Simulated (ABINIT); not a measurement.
# Li2HN (R3m): G0W0 in ABINIT against the exchange cutoff, part 2 of 2

Wanted: the cheapest exchange cutoff that holds the gap of Li2HN (R3m).

ABINIT 10.8.3; PBEsol and many-body steps on it, plane waves. Known limits of the many-body steps: not at the basis limit; coarse k mesh.

So far. Step 2 (Screening, 4×4×4 mesh, 25 bands, screening to 106.1 eV): Local fields lower ε∞ by 12 %. On a Γ-centred mesh this coarse the value itself is usually too large, while a short band sum pulls it down.

### Step 5. 14.4 Ha

Level of this step: G0W0 on PBEsol, plane waves, norm-conserving pseudopotentials (ABINIT).

The self-energy is evaluated for the states that the input lists, and the levels follow from it, in one-shot runs by the linearised quasiparticle equation.

Contents of run.abi:

```
acell 3*1.0 Angstrom
rprim 
  1.801550854310 1.040125870694 3.032341226900
  -1.801550854310 1.040125870694 3.032341226900
  0.000000000000 -2.080251741389 3.032341226900
ntypat 3
znucl 3 1 7
natom 4
typat 1 1 2 3
xred 
  0.282210000000 0.282210000000 0.282210000000
  0.747246000000 0.747246000000 0.747246000000
  0.088517000000 0.088517000000 0.088517000000
  0.975026000000 0.975026000000 0.975026000000
pp_dirpath "pseudos"
pseudos "Li.upf, H.upf, N.upf"
ecut 36
ngkpt 4 4 4
nshiftk 1
shiftk 0 0 0
kptopt 1
chksymbreak 0
istwfk *1
occopt 1
irdwfk 1
optdriver 4
nband 25
gwcalctyp 0
ecutsigx 14.4
symsigma 1
nkptgw 1
kptgw 
  0.0000000000 0.0000000000 0.0000000000
bdgw 
  5 8
ecuteps 3.9
irdscr 1
ppmodel 1
indata_prefix "in"
outdata_prefix "out"
tmpdata_prefix "tmp"
```

On the command line:

```sh
> OMP_NUM_THREADS=1 mpirun -n 4 abinit run.abi > log
```

The log of the run:

```text
.Version 10.8.3 of ABINIT. v10.8.2 released Aug 2026.

 Symmetries : space group R3 m (#160); Bravais hR (rhombohedral)
[... echo of the input left out ...]
== DATASET  1 ==================================================================
-   mpi_nproc: 4, omp_nthreads: 1 (-1 if OMP is not activated)

--- !DatasetInfo
iteration_state: {dtset: 1, }
dimensions: {natom: 4, nkpt: 13, mband: 25, nsppol: 1, nspinor: 1, nspden: 1, mpw: 2393, }
cutoff_energies: {ecut:  36.0, pawecutdg:  -1.0, }
[...]
6   1.344 -15.942 -19.929   3.534   0.774  -0.291 -16.293  -0.351   0.993
        7   3.753 -10.253  -5.788  -3.104   0.820  -0.219  -9.136   1.117   4.869
        8   8.129  -9.332  -4.065  -3.468   0.827  -0.210  -7.845   1.487   9.615

== END DATASET(S) ==============================================================
================================================================================

 -outvars: echo values of variables after computation  --------
           etotal      0.0000000000E+00
            nband          25
             nkpt          13
          spgroup         160
 [... the other variables as echoed above ...]

 Calculation completed.
```

Wall time 2.3 s (4 MPI ranks of Arm Neoverse V1, shared host); peak memory 0.1 GiB; 8.9 s of CPU time.

Numbers from this step:

```yaml
g0w0_gap_on_the_points_computed: 3.876 eV
starting_gap_on_the_mesh: 2.408 eV
k_of_the_valence_top: 0, 0, 0
k_of_the_conduction_bottom: 0, 0, 0
least_direct_g0w0_gap_on_the_computed_points: 3.876 eV
```

The gap on the mesh goes from 2.41 eV to 3.88 eV, a correction of +1.47 eV.

### Step 6. 25.2 Ha

Edit run.abi of step 5 so:

```diff
@@ -28,3 +28,3 @@
 gwcalctyp 0
-ecutsigx 14.4
+ecutsigx 25.2
 symsigma 1
```

The log of the run:

```text
.Version 10.8.3 of ABINIT. v10.8.2 released Aug 2026.

 Symmetries : space group R3 m (#160); Bravais hR (rhombohedral)
[... echo of the input left out ...]
== DATASET  1 ==================================================================
-   mpi_nproc: 4, omp_nthreads: 1 (-1 if OMP is not activated)

--- !DatasetInfo
iteration_state: {dtset: 1, }
dimensions: {natom: 4, nkpt: 13, mband: 25, nsppol: 1, nspinor: 1, nspden: 1, mpw: 2393, }
cutoff_energies: {ecut:  36.0, pawecutdg:  -1.0, }
[...]
6   1.344 -15.942 -19.976   3.534   0.774  -0.291 -16.329  -0.388   0.957
        7   3.753 -10.253  -5.814  -3.104   0.820  -0.219  -9.157   1.096   4.848
        8   8.129  -9.332  -4.078  -3.468   0.827  -0.210  -7.856   1.476   9.604

== END DATASET(S) ==============================================================
================================================================================

 -outvars: echo values of variables after computation  --------
           etotal      0.0000000000E+00
            nband          25
             nkpt          13
          spgroup         160
 [... the other variables as echoed above ...]

 Calculation completed.
```

It took 2.4 s on 4 MPI ranks; peak memory 0.11 GiB; 9.2 s of CPU time.

Numbers from this step:

- G0W0 gap on the points computed: 3.891 eV
- starting gap on the mesh: 2.408 eV
- k of the valence top: 0, 0, 0
- k of the conduction bottom: 0, 0, 0
- least direct G0W0 gap on the computed points: 3.891 eV

Against the run before, the gap moves by +0.015 eV.

### Step 7. 36 Ha

Edit run.abi of step 6 so:

```diff
@@ -28,3 +28,3 @@
 gwcalctyp 0
-ecutsigx 25.2
+ecutsigx 36
 symsigma 1
```

The log of the run:

```text
.Version 10.8.3 of ABINIT. v10.8.2 released Aug 2026.

 Symmetries : space group R3 m (#160); Bravais hR (rhombohedral)
[... echo of the input left out ...]
== DATASET  1 ==================================================================
-   mpi_nproc: 4, omp_nthreads: 1 (-1 if OMP is not activated)

--- !DatasetInfo
iteration_state: {dtset: 1, }
dimensions: {natom: 4, nkpt: 13, mband: 25, nsppol: 1, nspinor: 1, nspden: 1, mpw: 2393, }
cutoff_energies: {ecut:  36.0, pawecutdg:  -1.0, }
[...]
6   1.344 -15.942 -19.982   3.534   0.774  -0.291 -16.334  -0.392   0.952
        7   3.753 -10.253  -5.816  -3.104   0.820  -0.219  -9.159   1.094   4.846
        8   8.129  -9.332  -4.079  -3.468   0.827  -0.210  -7.857   1.475   9.603

== END DATASET(S) ==============================================================
================================================================================

 -outvars: echo values of variables after computation  --------
           etotal      0.0000000000E+00
            nband          25
             nkpt          13
          spgroup         160
 [... the other variables as echoed above ...]

 Calculation completed.
```

Elapsed: 2.4 s, on 4 MPI ranks; peak memory 0.13 GiB.

This step gave:

```yaml
g0w0_gap_on_the_points_computed: 3.894 eV
starting_gap_on_the_mesh: 2.408 eV
k_of_the_valence_top: 0, 0, 0
k_of_the_conduction_bottom: 0, 0, 0
least_direct_g0w0_gap_on_the_computed_points: 3.894 eV
```

Against the run before, the gap moves by +0.003 eV.

### Step 8. Side by side

Times are wall times on 4 MPI ranks of Arm Neoverse V1, shared host, good to a factor of about two. A run's time includes the screening step that it read.

```
    run   mesh  bands  screening cutoff (eV)  DFT gap (eV)  gap on the mesh (eV)  direct (eV)  ε∞ used   time
 3.6 Ha  4×4×4     25                  106.1         2.408                 3.589        3.589     3.62  7.2 s
 7.2 Ha  4×4×4     25                  106.1         2.408                 3.787        3.787     3.62  7.2 s
14.4 Ha  4×4×4     25                  106.1         2.408                 3.876        3.876     3.62  7.2 s
25.2 Ha  4×4×4     25                  106.1         2.408                 3.891        3.891     3.62  7.3 s
  36 Ha  4×4×4     25                  106.1         2.408                 3.894        3.894     3.62  7.3 s
```

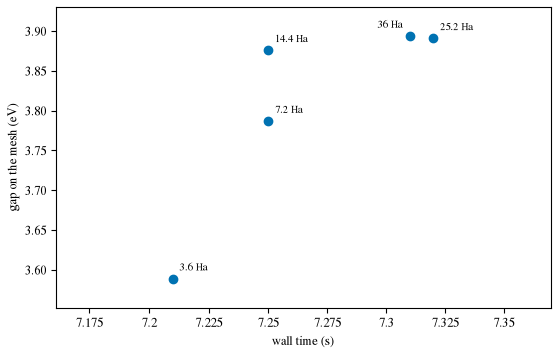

Result against wall time.

### Step 9. Summary of results

| Property | Result |
| --- | --- |
| 3.6 Ha | 3.589 eV |
| 7.2 Ha | 3.787 eV |
| 14.4 Ha | 3.876 eV |
| 25.2 Ha | 3.891 eV |
| 36 Ha | 3.894 eV |
| known limits | not at the basis limit; coarse k mesh |

The setting moved: exchange cutoff. From 3.6 Ha to 36 Ha the gap moves by +0.31 eV. It holds to 0.03 eV from 14.4 Ha on. Bands and screening cutoff are coupled, so a series along one setting does not show full convergence. Below the screening cutoff the correlation part is cut too. Bands and cutoff are finite, so the gap is not at the basis limit. The miss can reach some tenths of an eV and take either sign; the mesh is an error of its own. In the G0W0 runs levels were corrected at 1 k point alone, so a gap called «on the mesh» is the least over those, and an edge elsewhere would be missed. The 4×4×4 mesh is coarse for this cell, which bears on the long-range parts of exchange and screening.

[Paths, hosts, dates, memory and timing lines, banners, echoed tables and standing remarks are left out of the program output.]

[Logs are printed without paths, hosts, clocks, repeated set-up lines and the standing remarks that a program may print on its own settings, such as how far it seeks lower states.]

[Runs of the session that timed out or met a known fault of the program may be left out.]

[Hosts, paths, dates, database ids (printed as entryN), source tags and the programs' standing remarks are cut or masked in the printed files.]

[G0W0 gaps are taken among the corrected bands and points alone; a level outside them can change the order at an edge.]

[Where the unnamed code stands beside ABINIT at settings called matched, ABINIT's density can come from a denser mesh and the files from another edition; pairs whose starting gaps differed by over 0.03 eV were left out, so agreement reads better than it is.]
